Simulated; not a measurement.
Run report: HF, geometry relaxation

HF, computed with RKS PBE0-D4/def2-TZVP.

Figures and captions count atoms from 1; the log counts them from 0 in places.

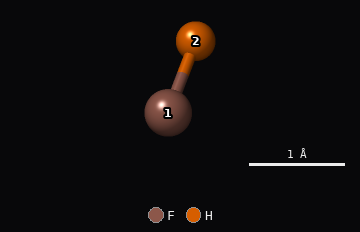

The input geometry (ball-and-stick view, seen at an oblique angle; atoms are numbered from 1 in the order of the input). Bond lengths as drawn: F–H 0.94 Å.

### Summary

```csv
quantity,value
outcome,converged
total energy,−2731.8032 eV
mean-field energy,−2731.8017 eV
dispersion energy,−0.0015 eV
SCF solution under orbital rotations,stable
largest force (length of the vector) at the end,under 0.001 eV/Å
dipole moment,1.93 D
hardware,"8 threads of Intel Xeon, 31 GiB of memory available, shared host"
peak memory,0.52 GiB
```

### Input file
```yaml
crystal:
  periodic: [false, false, false]
  atoms:
    - {symbol: F, position_ang: [0.721511, 1.648101, -0.192809]}
    - {symbol: H, position_ang: [1.527020, 1.205963, -0.389515]}
basis:
  gaussian: {orbitals: def2-TZVP}
hamiltonian: {xc: pbe0, dispersion: d4}
relax: {f_tol: 0.005, max_steps: 200}
```

Run as:
```bash
dft run in.yaml --threads 8 --pin off --events-out ev --progress --plain --max-ram 19148MiB
```

### Output
```
Functional definition: PBE0
  name "PBE0"
  cite "Adamo & Barone, J. Chem. Phys. 110, 6158 (1999) doi:10.1063/1.478522"
  cite "Perdew, Burke & Ernzerhof, Phys. Rev. Lett. 77, 3865 (1996) doi:10.1103/PhysRevLett.77.3865"
  parent pbe
  parameter a = 0.25
  parameter kappa = 0.804
  parameter beta = 0.06672455060314922
  exchange = (1 - a)*pbe_x(kappa = kappa, mu = beta*pi^2/3) + a*exact_x
  correlation = pbe_c(beta = beta)
200 factors; their error is unknown
mean field evaluation 1: about -2730.4083 eV, gradient 3.1e1 eV
mean field evaluation 2: about -2729.0756 eV, gradient 4.6e1 eV
mean field evaluation 4: about -2731.7778 eV, gradient 1.3e-1 eV
mean field evaluation 8: about -2731.7905 eV, gradient 1.1e-2 eV
mean field -2731.79052337 eV, -100.3914500597 hartree, gradient 6.8e-6 eV, S^2 0.000000; 0 other end points of the search recorded, 0 dependent functions left out
the calculation of the forces begins
reference -2731.79053209 eV, -100.3914503802 hartree; 5, 5 occupied and 32, 32 virtual orbitals, 200 factors
relax step   1: F+E_penalty+E_count = -2731.79204310 eV  Δ(F+E_penalty+E_count) = +0.000e0 eV  max|allowed force component| = 9.523e-1 eV/Å  Δτ_max = 0.0000 Å  (21 SCF iters, accepted)
these checks for a lower state are left out or cut short: starts, cluster_reference, orbital_swaps, neighbouring_geometries, increment
200 factors; their error is unknown
mean field evaluation 16: about -2731.7885 eV, gradient 2.6e-3 eV
mean field -2731.80117306 eV, -100.3918414288 hartree, gradient 2.4e-5 eV, S^2 0.000000; 0 other end points of the search recorded, 0 dependent functions left out
the calculation of the forces begins
reference -2731.80118156 eV, -100.3918417411 hartree; 5, 5 occupied and 32, 32 virtual orbitals, 200 factors
relax step   2: F+E_penalty+E_count = -2731.80268773 eV  Δ(F+E_penalty+E_count) = -1.064e-2 eV  max|allowed force component| = 2.144e-1 eV/Å  Δτ_max = 0.0077 Å  (25 SCF iters, accepted)
these checks for a lower state are left out or cut short: starts, cluster_reference, orbital_swaps, neighbouring_geometries, increment
200 factors; their error is unknown
mean field -2731.80169860 eV, -100.3918607420 hartree, gradient 2.5e-5 eV, S^2 0.000000; 0 other end points of the search recorded, 0 dependent functions left out
the calculation of the forces begins
reference -2731.80170704 eV, -100.3918610519 hartree; 5, 5 occupied and 32, 32 virtual orbitals, 200 factors
relax step   3: F+E_penalty+E_count = -2731.80321183 eV  Δ(F+E_penalty+E_count) = -5.241e-4 eV  max|allowed force component| = 1.132e-2 eV/Å  Δτ_max = 0.0022 Å  (25 SCF iters, accepted)
these checks for a lower state are left out or cut short: starts, cluster_reference, orbital_swaps, neighbouring_geometries, increment
200 factors; their error is unknown
mean field evaluation 32: about -2731.7890 eV, gradient 2.0e-5 eV
mean field -2731.80169940 eV, -100.3918607713 hartree, gradient 2.5e-5 eV, S^2 0.000000; 0 other end points of the search recorded, 0 dependent functions left out
the calculation of the forces begins
reference -2731.80170784 eV, -100.3918610815 hartree; 5, 5 occupied and 32, 32 virtual orbitals, 200 factors
relax step   4: F+E_penalty+E_count = -2731.80321274 eV  Δ(F+E_penalty+E_count) = -9.127e-7 eV  max|allowed force component| = 6.827e-3 eV/Å  Δτ_max = 0.0002 Å  (25 SCF iters, accepted)
these checks for a lower state are left out or cut short: starts, cluster_reference, orbital_swaps, neighbouring_geometries, increment
200 factors; their error is unknown
mean field -2731.80169997 eV, -100.3918607921 hartree, gradient 2.5e-5 eV, S^2 0.000000; 0 other end points of the search recorded, 0 dependent functions left out
the calculation of the forces begins
reference -2731.80170840 eV, -100.3918611022 hartree; 5, 5 occupied and 32, 32 virtual orbitals, 200 factors
relax step   5: F+E_penalty+E_count = -2731.80321326 eV  Δ(F+E_penalty+E_count) = -5.227e-7 eV  max|allowed force component| = 2.342e-6 eV/Å  Δτ_max = 0.0001 Å  (25 SCF iters, accepted)
200 factors; their error is unknown
mean field evaluation 64: about -2731.8017 eV, gradient 1.7e-4 eV
```

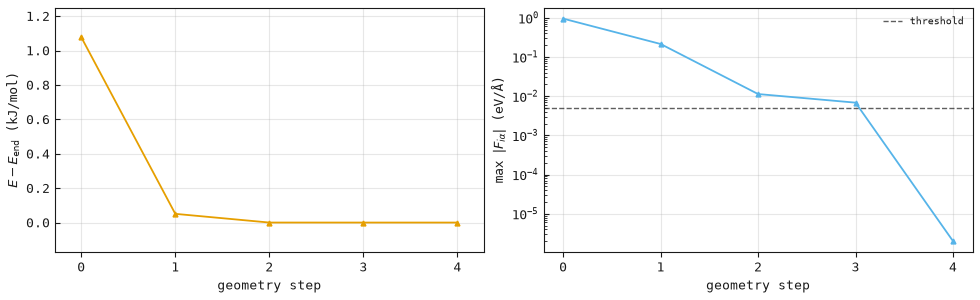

Progress of the relaxation, step by step (the first geometry is step 0 here and step 1 in the log). The largest moves after the best rigid fit, 0.010 Å, are those of F1 and H2. By element the largest moves are H 0.010 Å, F 0.010 Å. Among the contacts that change: F1–H2 0.940 → 0.920 Å. After 4 geometry steps the energy has fallen by 1.08 kJ/mol. Largest force component: 0.95 eV/Å at the start, under 0.0001 eV/Å at the end. (Atoms are counted from 1 in the order of the input.)

```
mean field -2731.80169997 eV, -100.3918607921 hartree, gradient 2.5e-5 eV, S^2 0.000000; 1 other end points of the search recorded, 0 dependent functions left out
the calculation of the forces begins
reference -2731.80170840 eV, -100.3918611022 hartree; 5, 5 occupied and 32, 32 virtual orbitals, 200 factors
Total energy: -2731.80322170 eV, -100.3919167147 hartree
Atom 0 at     0.729929     1.643480    -0.194865 Å, force     0.000002    -0.000001    -0.000001 eV/Å
Atom 1 at     1.518602     1.210584    -0.387459 Å, force    -0.000002     0.000001     0.000001 eV/Å
Dipole moment:     0.343588    -0.188593    -0.083905 e Å
```

### Trajectory as extended XYZ (Å, eV, eV/Å), 5 frames, from step=1 to step=5
```
2
Properties=species:S:1:pos:R:3:forces:R:3 step=1 energy=-2731.79204
F     0.7215    1.6481   -0.1928    0.9523  -0.5227  -0.2326
H     1.5270    1.2060   -0.3895   -0.9523   0.5227   0.2326
2
Properties=species:S:1:pos:R:3:forces:R:3 step=2 energy=-2731.80269
F     0.7281    1.6445   -0.1944    0.2144  -0.1177  -0.0523
H     1.5204    1.2096   -0.3879   -0.2144   0.1177   0.0523
2
Properties=species:S:1:pos:R:3:forces:R:3 step=3 energy=-2731.80321
F     0.7300    1.6434   -0.1949   -0.0113   0.0062   0.0028
H     1.5185    1.2106   -0.3874    0.0113  -0.0062  -0.0028
2
Properties=species:S:1:pos:R:3:forces:R:3 step=4 energy=-2731.80321
F     0.7299    1.6435   -0.1949    0.0068  -0.0037  -0.0017
H     1.5187    1.2106   -0.3875   -0.0068   0.0037   0.0017
2
Properties=species:S:1:pos:R:3:forces:R:3 step=5 energy=-2731.80321
F     0.7299    1.6435   -0.1949    0.0000   0.0000   0.0000
H     1.5186    1.2106   -0.3875    0.0000   0.0000   0.0000
```

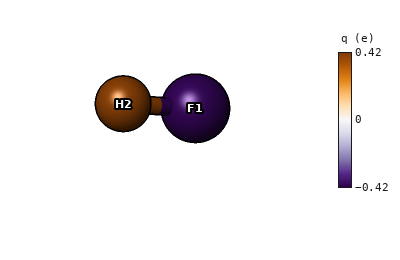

Mulliken charges, as the colour of each atom (ball-and-stick view, seen at a tilt; atoms are numbered from 1 in the order of the input; Mulliken charges depend strongly on the basis). By element: F −0.40 and H +0.40 e.

The PBE0-D4/def2-TZVP relaxation behind this (2 atoms in its input) needed 0.3 s of wall time on 8 threads of Intel Xeon 6975P-C. The machine was shared, so the time is rough. The program was a development build.
